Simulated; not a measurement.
## Where Hf_Si puts its levels in the gap of Si3N4 (P6_3/m)

Aim: at which Fermi levels does Hf_Si in Si3N4 (P6_3/m) change its charge? The model is a cell of 126 host atoms with 1 Si taken out and 1 Hf put in.

Method: place-levels on PBEsol runs: charge-transition levels and formation energies with image-charge correction and potential alignment at the atomic sites; PAW set soft_1.

## (1) Set-up

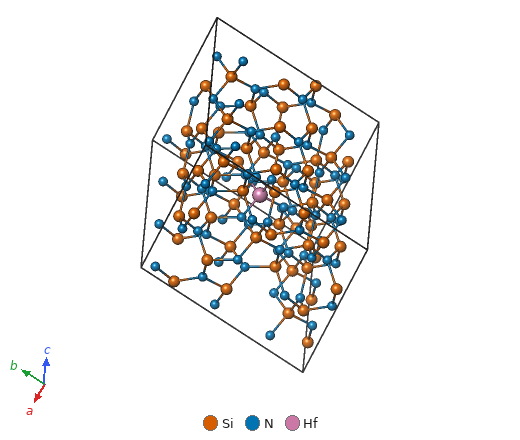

Start, viewed from a free direction; silicon orange, nitrogen blue, hafnium pink. Some periodic images of atoms are drawn too.

The cell holds 126 atoms: 53 Si, 72 N and 1 Hf. Cell: a = 13.206 Å, b = 13.206 Å, c = 8.731 Å, α = 90.0°, β = 90.0°, γ = 120.0°. It derives from Si3N4 (space group P6_3/m). Nearest the centre at fractional (0.353, 0.473, 0.583): Hf44 at 0.00 Å, N62 at 1.73 Å, N113 at 1.74 Å, N71 at 1.74 Å, N67 at 1.74 Å, Si86 at 2.91 Å, Si2 at 2.91 Å, Si56 at 3.00 Å.

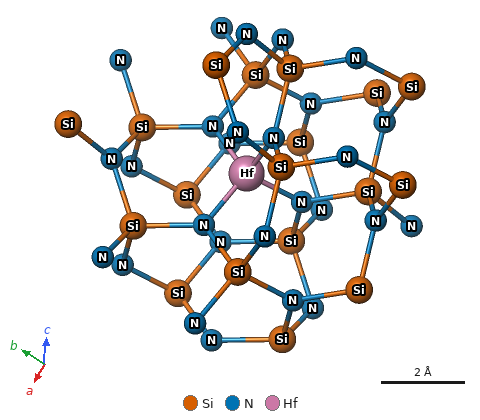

The atoms within 5 Å of the centre.

The host's dielectric constants go in as inputs: (4.29, 4.29, 4.37) for the electrons alone, (8.29, 8.29, 8.25) with the ions, from a response run on this crystal (DFPT, PBEsol) at that run's own cell.

The cell's shortest repeat is 8.7 Å.

## (2) The runs of each charge state

Levels follow from differences of total energies between charge states, each relaxed by itself.

Each atom starts 0.05 Å or so off its site in a random direction: a symmetric start keeps its symmetry, and would miss off-centre moves and Jahn–Teller distortions. Forces are taken at one point at (¼, ¼, ¼). The cell holds 1 electron more than the neutral one, with a uniform background that keeps it neutral on the whole. The electron count is odd, so at least one spin is unpaired; this run locks the moment at 1 μB.

The sampling was tested on the host first: at the k-points planned (1x1x1 shifted 0.25 0.25 0.25) its energy lies 0.000 eV an atom from the dense-mesh value, under the bound of 0.02 eV set for this test; that bounds the host's error, not the defect's.

One of the inputs; charge, spin and start change from state to state.

File qm1_M1.relax/input.yaml:

```yaml
crystal:
  lattice:
    - [11.43668588, 6.60297367, 0.0]
    - [-11.43668588, 6.60297367, 0.0]
    - [0.0, 0.0, 2.91025578]
  atoms:
    - { symbol: Si, position: [0.01950046, 0.80655545, 0.75] }
    - { symbol: Si, position: [0.3528338, 0.47322211, 0.75] }
    - { symbol: Si, position: [0.68616713, 0.13988878, 0.75] }
    - { symbol: Si, position: [0.21294502, 0.01950046, 0.25] }
    - { symbol: Si, position: [0.54627835, 0.68616713, 0.25] }
    - { symbol: Si, position: [0.87961168, 0.3528338, 0.25] }
    - { symbol: Si, position: [0.13988878, 0.45372165, 0.25] }
    - { symbol: Si, position: [0.47322211, 0.12038832, 0.25] }
    - { symbol: Si, position: [0.80655545, 0.78705498, 0.25] }
    - { symbol: Si, position: [0.19344455, 0.21294502, 0.75] }
    - { symbol: Si, position: [0.52677789, 0.87961168, 0.75] }
    - { symbol: Si, position: [0.86011122, 0.54627835, 0.75] }
    - { symbol: Si, position: [0.12038832, 0.6471662, 0.75] }
    - { symbol: Si, position: [0.45372165, 0.31383287, 0.75] }
    - { symbol: Si, position: [0.78705498, 0.98049954, 0.75] }
    - { symbol: Si, position: [0.31383287, 0.86011122, 0.25] }
    - { symbol: Si, position: [0.6471662, 0.52677789, 0.25] }
    - { symbol: Si, position: [0.98049954, 0.19344455, 0.25] }
    - { symbol: "N", position: [0.0, 0.66666667, 0.75] }
    - { symbol: "N", position: [0.33333333, 0.33333333, 0.75] }
    - { symbol: "N", position: [0.66666667, 0.0, 0.75] }
    - { symbol: "N", position: [0.0, 0.33333333, 0.25] }
    - { symbol: "N", position: [0.33333333, 0.0, 0.25] }
    - { symbol: "N", position: [0.66666667, 0.66666667, 0.25] }
    - { symbol: "N", position: [0.21345843, 0.45653274, 0.75] }
    - { symbol: "N", position: [0.54679176, 0.12319941, 0.75] }
    - { symbol: "N", position: [0.8801251, 0.78986608, 0.75] }
    - { symbol: "N", position: [0.09025902, 0.8801251, 0.25] }
    - { symbol: "N", position: [0.42359235, 0.54679176, 0.25] }
    - { symbol: "N", position: [0.75692569, 0.21345843, 0.25] }
    - { symbol: "N", position: [0.12319941, 0.57640765, 0.25] }
    - { symbol: "N", position: [0.45653274, 0.24307431, 0.25] }
    - { symbol: "N", position: [0.78986608, 0.90974098, 0.25] }
    - { symbol: "N", position: [0.21013392, 0.09025902, 0.75] }
    - { symbol: "N", position: [0.54346726, 0.75692569, 0.75] }
    - { symbol: "N", position: [0.87680059, 0.42359235, 0.75] }
    - { symbol: "N", position: [0.1198749, 0.21013392, 0.25] }
    - { symbol: "N", position: [0.45320824, 0.87680059, 0.25] }
    - { symbol: "N", position: [0.78654157, 0.54346726, 0.25] }
    - { symbol: "N", position: [0.24307431, 0.78654157, 0.75] }
    - { symbol: "N", position: [0.57640765, 0.45320824, 0.75] }
    - { symbol: "N", position: [0.90974098, 0.1198749, 0.75] }
  supercell: [1, 1, 3]
  defects: [{ substitution: { at: 43, symbol: Hf } }]
total_charge: -1
basis:
  ecutwfc: 420
  xc_grid: 2
hamiltonian:
  xc: pbesol
  pseudopotentials: { kind: paw, paw: { folder: soft_1 }, xc_functional: pbe }
kpoints:
  mp_grid: { grid: [1, 1, 1], shift: [0.25, 0.25, 0.25] }
magnetization:
  spin_polarized: true
  initial_magnetization: 1
  spin_locking: { lock_magnetization: hard }
scf:
  occupations: { method: fixed }
  max_iter: 60
output:
  forces: true
  charged_corrections: { epsilon: [4.29, 4.29, 4.37], static_epsilon: [8.29, 8.29, 8.25] }
relax:
  f_tol: 0.02
  max_steps: 80
  random_displacement: { amplitude: 0.05, seed: 5679 }
checkpoint:
  write: "../qm1_M1.relax.run"
  compress: false
  write_wavefunctions: true
  write_every: 100000
```

Started as:

```bash
$ dft run input.yaml --threads 4 --pin off --max-ram 15073MiB --backend cpu --events-out ev --progress --plain --runs-dir out
```

The relaxed structure is kept and the sampling changed to a 2×2×2 shifted mesh.

The run of this state that the levels use, under PBEsol:

File qm1_M1.point/input.yaml:

```yaml
crystal:
  checkpoint: "../qm1_M1.relax.run"
  host: checkpoint
total_charge: -1
basis:
  ecutwfc: 420
  xc_grid: 2
hamiltonian:
  xc: pbesol
  pseudopotentials: { kind: paw, paw: { folder: soft_1 }, xc_functional: pbe }
kpoints:
  mp_grid: { grid: [2, 2, 2], shift: [0.5, 0.5, 0.5] }
magnetization:
  spin_polarized: true
  initial_magnetization: 1
  spin_locking: { lock_magnetization: hard }
scf:
  occupations: { method: fermi_dirac, width: 0.01 }
  max_iter: 60
output:
  forces: true
  eigenvalues: true
  charged_corrections:
    epsilon: [4.29, 4.29, 4.37]
    static_epsilon: [8.29, 8.29, 8.25]
    defect_position: [0.352834, 0.473222, 0.583333]
  eigenstates: { localisation: true }
  populations: true
  efg: {}
  band_densities: [{ bands: [v1, v1] }, { bands: [c1, c1] }]
  write_density: true
  write_potential: true
  volumetric_format: npy
checkpoint:
  read: "../qm1_M1.relax.run"
  write: "../qm1_M1.point.run"
  compress: false
  write_wavefunctions: false
  write_every: 100000
```

Relaxations under PBEsol at one point at (¼, ¼, ¼); times on 4 threads of Arm Neoverse V1, shared host:

```csv
charge,moment (μB),occupations,outcome,steps,largest displacement against the far atoms (Å),time
−1,1,fixed,converged,10,0.33,11 min
0,0,fixed,converged,7,0.27,4.2 min
+1,1,fixed,converged,8,0.28,11 min
```

Single points under PBEsol at a 2×2×2 shifted mesh; times on 4 threads of Arm Neoverse V1, shared host:

```
charge  moment (μB)  occupations    outcome     time
    −1            1  fermi-dirac  converged  9.5 min
     0            0  fermi-dirac  converged  3.7 min
    +1            1  fermi-dirac  converged  9.9 min
```

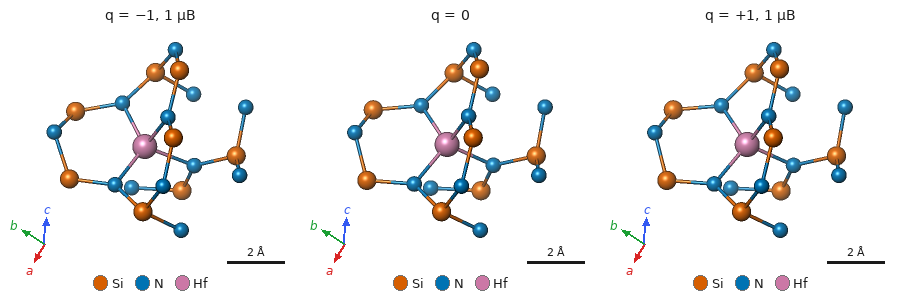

The structures near the centre after relaxation with PBEsol, by charge.

Distances (Å) from Hf44 to the nearest atoms after relaxation with PBEsol:

```
charge  moment (μB)      1.      2.      3.      4.      5.       6.
    −1            1  N 1.98  N 1.98  N 2.02  N 2.09  N 2.67  Si 2.93
     0            0  N 1.97  N 1.97  N 1.98  N 1.99  N 2.85  Si 2.96
    +1            1  N 1.97  N 1.97  N 1.98  N 2.00  N 2.85  Si 2.96
```

## (3) place-levels, PBEsol

A charged cell interacts with its images and the background, and its potential has another zero than the host's. place-levels removes the first by a point-charge model, screened by the static dielectric constant since the ions have relaxed around the charge, and the second by comparing potentials at atoms far from the defect.

The host is a run of the defect-free crystal in the same cutoffs, grids and k-points, so that basis and sampling errors cancel in part in the differences. Its band edges come from a run of the primitive cell that searches the zone for them. The host is run in a cell of 42 atoms on a matching mesh. Chemical potentials are energies per atom of Si (diamond) and Hf (hcp), run with the same functional and cutoff.

File levels.point.yaml:

```yaml
host:
  run: host.point.run
  levels_from: { run: edges.point.run }
states: [qm1_M1.point.run, q0.point.run, qp1_M1.point.run]
geometry_from:
  qm1_M1.point.run: qm1_M1.relax.run
  q0.point.run: q0.relax.run
  qp1_M1.point.run: qp1_M1.relax.run
  host.point.run: host.relax.run
chemical_potentials:
  Si:
    energy: -621.49341
    dataset: <sha256 of the dataset>
  Hf:
    energy: -15598.803721
    dataset: "<sha256 of the dataset>"
epsilon: [4.29, 4.29, 4.37]
static_epsilon: [8.29, 8.29, 8.25]
vertical:
  - { from: qm1_M1.point.run, to: qm1_M1.point_neutral.run }
  - { from: qp1_M1.point.run, to: qp1_M1.point_neutral.run }
```

Started as:

```bash
$ dft place-levels levels.point.yaml -- --threads 4 --pin off --max-ram 15073MiB
```

Numbers of over 12 decimals in the logs are rounded to 6 here.

The program printed:

```text
[... repeated set-up lines and file paths are left out, and long positions are rounded to six places ...]
(+1/0) 0.000 eV above the valence edge (-0.296 eV without the band-filling correction), 4.186 eV under the conduction edge
(0/-1) 3.846 eV above the valence edge, 0.340 eV under the conduction edge
formation energy of charge +1: +0.769 eV with the Fermi level at the valence edge
formation energy of charge 0: +0.769 eV with the Fermi level at the valence edge
formation energy of charge -1: +4.616 eV with the Fermi level at the valence edge
vertical -1 to 0: no energy, since no alignment is typed
  the change from vertical[0].from (qm1_M1.point.run) to vertical[0].to (qm1_M1.point_neutral.run): by its potential at epsilon [4.29, 4.29, 4.37] it stands at 0.468 0.555 0.583, with an rms radius of about 2.2 Å (1.4 1.4 1.0 Å across the planes of the cell's [...]
vertical +1 to 0: no energy, since no alignment is typed
  the change from vertical[1].from (qp1_M1.point.run) to vertical[1].to (qp1_M1.point_neutral.run): by its potential at epsilon [4.29, 4.29, 4.37] it stands at 0.994 0.422 0.081, with an rms radius of about 8.3 Å (5.0 5.4 3.9 Å across the planes of the cell's [...]
  edges by pbesol of host.levels_from (edges.point.run), its mesh sampled to repeats of 26.19 Å (the valence edge +0.130 eV and the conduction edge -0.336 eV from those of the host's own run), gap 4.186 eV; the host is sampled to repeats of 26.41 Å
  the defect's cells are sampled to repeats of 26.41 Å, like sampling
  charge +1: -75948.7555 eV with its correction of +0.346 eV, at epsilon [8.29, 8.29, 8.25], aligned at sites: +0.1276 eV, mean over 89 atomic sites at or beyond 4.37 Å from the defect at [0.3528, 0.4732, 0.5833], with +0.000000 for the charge's moments and [...]
  states[2] (qp1_M1.point.run): levels filled in part (TS 0.002 eV): its energy is of no whole electron's
  charge 0: +0.000 eV for its dipole among its images, +0.000 omitted
  charge -1: -75928.9616 eV with its correction of -0.037 eV, at epsilon [8.29, 8.29, 8.25], aligned at sites: +0.2553 eV, mean over 89 atomic sites at or beyond 4.37 Å from the defect at [0.3528, 0.4732, 0.5833], with +0.010662 for the charge's moments and [...]
  of states[2] (qp1_M1.point.run): it parts from the run at its places by a charge that spreads by about 5.4 Å along one vector (2 Å or more is wide), by its potential at epsilon [4.29, 4.29, 4.37], taken for that of held ions (one typed too small widens it), [...]
  of states[0] (qm1_M1.point.run): stability_check_not_made
  of vertical[0].from (qm1_M1.point.run): stability_check_not_made
  vertical[1].from (qp1_M1.point.run): levels filled in part (TS 0.002 eV): its energy is of no whole electron's
  of vertical[1].from (qp1_M1.point.run): its moments are held at its close (magnetization.spin_locking), by a field of 0.012 eV a Bohr magneton, and its energy and levels are of the state that this holds: a run that lets them go can end lower; [...]
```

It took 0.55 s on 4 threads of Arm Neoverse V1, shared host.

Levels between the charges placed, in eV above the valence top:

```
        gap (eV)  (+1/0)  (0/−1)
PBEsol      4.19    0.00    3.85
```

Corrections by state:

```csv
charge,moment (μB),image terms and alignment (eV),band filling (eV),ε used,"over the lowest of its charge, as the program ranks them, band filling apart (eV)"
+1,1.0,0.346,-0.296,"principal values (8.25, 8.29, 8.29)",0.000
0,0.0,0.000,-,-,0.000
−1,1.0,-0.037,-,"principal values (8.25, 8.29, 8.29)",0.000
```

The charged structures listed were also run neutral, and place-levels reads from each pair, by the potential or the spins, how wide the charge is by which they differ; that can be the carrier of either run.

```
charge  rms radius (Å)  spread where it is widest against the cell (Å)  wide from (Å)  reading
    +1             8.3                                            5.43           1.98     wide
    −1             2.2                                            1.43           1.98   narrow
```

The neutral runs of these pairs need not share the spin of the lowest neutral state, and very wide values only mean spread over the cell.

From the program's caveats on the states, each cut to its opening words:

- charge +1 (1 μB): it parts from the run at its places by a charge that spreads by about 5.4 Å along one vector (2 Å or more is wide), by its potential at epsilon [4.29, 4.29, [...]
- charge +1 (1 μB): a band-filling correction moves a carrier to the host's band edge, which changes its energy by -0.296 eV
- charge +1 (1 μB): its moments are held at its close (magnetization.spin_locking), by a field of 0.012 eV a Bohr magneton, and its energy and levels are of the state that this [...]
- charge −1 (1 μB): flagged: stability check not made

Chemical potentials of the elements' reference phases, run alike. Formation energy by charge state (elemental references; gap 4.19 eV):

| charge | at valence top (eV) | at conduction bottom (eV) | correction included (eV) |
| --- | --- | --- | --- |
| +1 | 0.77 | 4.96 | 0.05 |
| 0 | 0.77 | 0.77 | 0.00 |
| −1 | 4.62 | 0.43 | -0.04 |

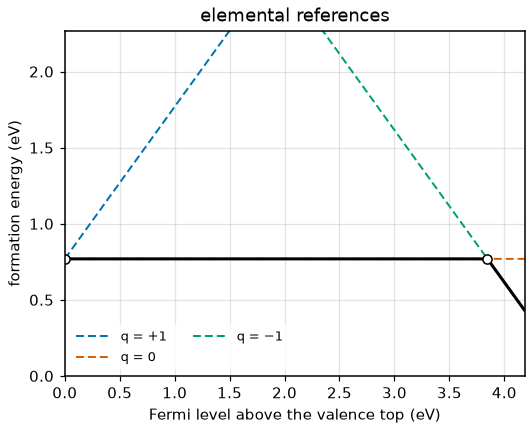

Formation energy against Fermi level; the thick line follows the lowest charge state and circles mark the transition levels.

## (4) Effect of the sampling

The relaxations' own energies give the levels at their sampling, for comparison.

File levels.relax_mesh.yaml:

```yaml
host:
  run: host.relax.run
  levels_from: { run: edges.relax.run }
states: [qm1_M1.relax.run, q0.relax.run, qp1_M1.relax.run]
chemical_potentials:
  Si:
    energy: -621.49341
    dataset: <sha256 of the dataset>
  Hf:
    energy: -15598.803721
    dataset: "<sha256 of the dataset>"
```

Started as:

```bash
$ dft place-levels levels.relax_mesh.yaml -- --threads 4 --pin off --max-ram 15073MiB
```

The program printed:

```text
[...]
(0/-1) 3.845 eV above the valence edge, 0.342 eV under the conduction edge
formation energy of charge +1: +0.768 eV with the Fermi level at the valence edge
formation energy of charge 0: +0.768 eV with the Fermi level at the valence edge
formation energy of charge -1: +4.613 eV with the Fermi level at the valence edge
  edges by pbesol of host.levels_from (edges.relax.run), its mesh sampled to repeats of 26.19 Å (the valence edge +0.231 eV and the conduction edge -0.359 eV from those of the host's own run), gap 4.186 eV; the host is sampled to repeats of 15.83 Å
[... the lines on each state left out ...]
```

Wall time 0.19 s (4 threads).

Levels between neighbouring charges, in eV above the valence top:

|  | gap (eV) | (+1/0) | (0/−1) |
| --- | --- | --- | --- |
| one point at (¼, ¼, ¼) | 4.19 | 0.00 | 3.84 |
| a 2×2×2 shifted mesh | 4.19 | 0.00 | 3.85 |

Going from one point at (¼, ¼, ¼) to a 2×2×2 shifted mesh moves the levels that carry no band-filling term by up to 0.00 eV and formation energies against the elements by up to 0.00 eV; band-filling terms, which differ between samplings, are in these energies.

## (5) Results

| Item | Value |
| --- | --- |
| gap of the host | 4.19 eV (PBEsol) |
| level (plus 1/0) | 0.00 eV above the valence top (-0.30 eV above the valence top without the band-filling term) |
| level (0/minus 1) | 3.85 eV above the valence top |
| lowest of the charges placed, just above the valence top (0.02 eV) | 0 |
| lowest of the charges placed, just below the conduction bottom (0.02 eV) | −1 |
| lowest formation energy at mid-gap of the charges run, elemental references | 0.77 eV |

**Reading.** Of the charges placed (−1, 0 and +1), the lowest changes at 3.85 eV (0/−1) above the valence top, in a gap of 4.19 eV. Charges below −1 were not placed, so these runs say nothing of levels that involve them. States placed: +1 at 1 μB; 0 at 0 μB; −1 at 1 μB. Other spin states or structures, where not listed, weren't placed. The program finds carriers beyond a band edge of the host and adds a band-filling term at charge +1 (-0.30 eV); steps to such a charge show no bound level, and a defect level inside a band would be read the same way. Hf is taken at its element; compounds, which aren't counted here, bound the chemical potentials and would shift these formation energies. Going from one point at (¼, ¼, ¼) to a 2×2×2 shifted mesh moves the levels that carry no band-filling term by up to 0.00 eV and formation energies against the elements by up to 0.00 eV; band-filling terms, which differ between samplings, are in these energies. What this leaves open: the images are only 8.7 Å apart; PBEsol makes the gap too small and tends to spread out bound carriers; where a gas molecule sets a chemical potential or the host's formation energy, its binding is uncorrected; spin–orbit coupling, which can matter with heavy atoms, is left out; force components of up to 0.10 eV/Å remain in a run at the final settings.

[Logs are printed without paths, hosts, clocks, repeated set-up lines and the standing remarks that a program may print on its own settings, such as how far it seeks lower states.]

[Hosts, paths, dates, database ids (printed as entryN), source tags and the programs' standing remarks are cut or masked in the printed files.]

[Where a table of states has a column of steps, it counts the stored structures, which are thinned; the runs took as many ionic steps or more.]

[A defect's name tells the site on which it was built; relaxed atoms can leave that site.]

[For some hosts the program warned that the k-mesh of the response run may be too coarse for force constants and the static dielectric constant; such warnings are not shown here.]
